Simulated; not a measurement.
Single-point calculation of CH$_{4}$Al$_{2}$Si

- system: CH$_{4}$Al$_{2}$Si
- method: RKS PBE0-D4/def2-TZVPP

The geometry comes from this level: PBE0-D4/def2-TZVP.

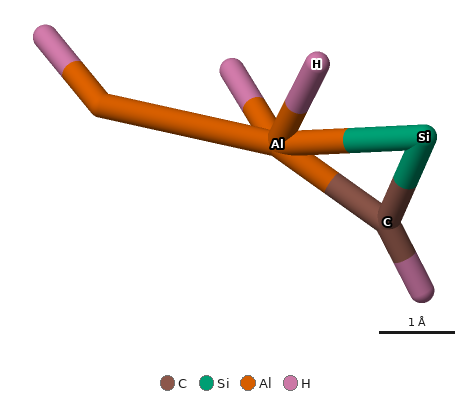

**Figure 1.** The structure as given in the input (stick view, seen at a tilt). Sticks mark near contacts. Bond lengths as drawn: Al–Al 2.46 Å, Al–C 1.85 Å, Al–H 1.60 to 1.72 Å, Al–Si 2.53 Å, C–H 1.08 Å and C–Si 1.76 Å.

Input:
```yaml
crystal:
  periodic: [false, false, false]
  atoms:
    - {symbol: C, position_ang: [-0.104324, 2.143441, -0.401690]}
    - {symbol: Si, position_ang: [1.096013, 2.352493, 0.866505]}
    - {symbol: Al, position_ang: [-0.167091, 0.342049, -0.002774]}
    - {symbol: Al, position_ang: [-0.234586, -2.083149, -0.437415]}
    - {symbol: H, position_ang: [-0.539004, 2.872954, -1.069728]}
    - {symbol: H, position_ang: [1.018205, 0.610292, 1.212302]}
    - {symbol: H, position_ang: [-1.273922, -0.778755, 0.663791]}
    - {symbol: H, position_ang: [-1.144026, -3.279531, 0.105771]}
basis:
  gaussian: {orbitals: def2-TZVPP}
hamiltonian: {xc: pbe0, dispersion: d4}
output: {orbitals: {seedname: orbitals}}
```

Run as:
```bash
dft run in.yaml --threads 2 --pin off --events-out ev --progress --plain --max-ram 4352MiB
```

What the program printed:
```
Functional definition: PBE0
  name "PBE0"
  cite "Adamo & Barone, J. Chem. Phys. 110, 6158 (1999) doi:10.1063/1.478522"
  cite "Perdew, Burke & Ernzerhof, Phys. Rev. Lett. 77, 3865 (1996) doi:10.1103/PhysRevLett.77.3865"
  parent pbe
  parameter a = 0.25
  parameter kappa = 0.804
  parameter beta = 0.06672455060314922
  exchange = (1 - a)*pbe_x(kappa = kappa, mu = beta*pi^2/3) + a*exact_x
  correlation = pbe_c(beta = beta)
1307 factors; their error is unknown
mean field evaluation 1: about -22147.9878 eV, gradient 6.9e1 eV
mean field evaluation 2: about -22062.1620 eV, gradient 1.3e2 eV
mean field evaluation 4: about -22159.8094 eV, gradient 1.5e1 eV
mean field evaluation 8: about -22160.5812 eV, gradient 1.8e-1 eV
mean field evaluation 16: about -22160.6147 eV, gradient 1.6e-4 eV
mean field -22160.61467897 eV, -814.3875684482 hartree, gradient 4.8e-5 eV, S^2 0.000000; 0 other end points of the search recorded, 0 dependent functions left out
reference -22160.61471337 eV, -814.3875697123 hartree; 25, 25 occupied and 188, 188 virtual orbitals, 1307 factors
Total energy: -22160.79641862 eV, -814.3942472568 hartree
```

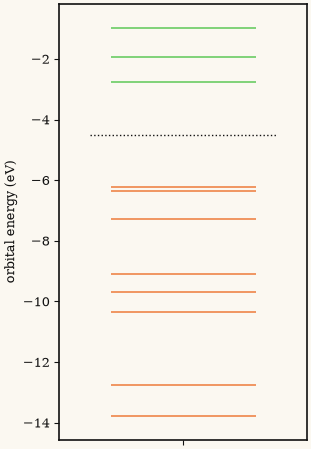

**Figure 2.** Orbital energies near the frontier; the dotted line parts filled from empty levels, and levels within 0.02 eV of each other stand side by side. Highest filled −6.23 eV, lowest empty −2.76 eV, 3.47 eV apart.

Summary:

| quantity | value |
| --- | --- |
| outcome | converged |
| total energy | −22160.7964 eV |
| mean-field energy | −22160.6147 eV |
| dispersion energy | −0.1817 eV |
| SCF solution under orbital rotations | stable |
| HOMO | −6.23 eV |
| LUMO | −2.76 eV |
| hardware | 2 threads of AMD EPYC, 15 GiB of memory available, shared host |
| wall time | 3.6 s (CPU time 6.9 s) |
| peak memory | 0.49 GiB |
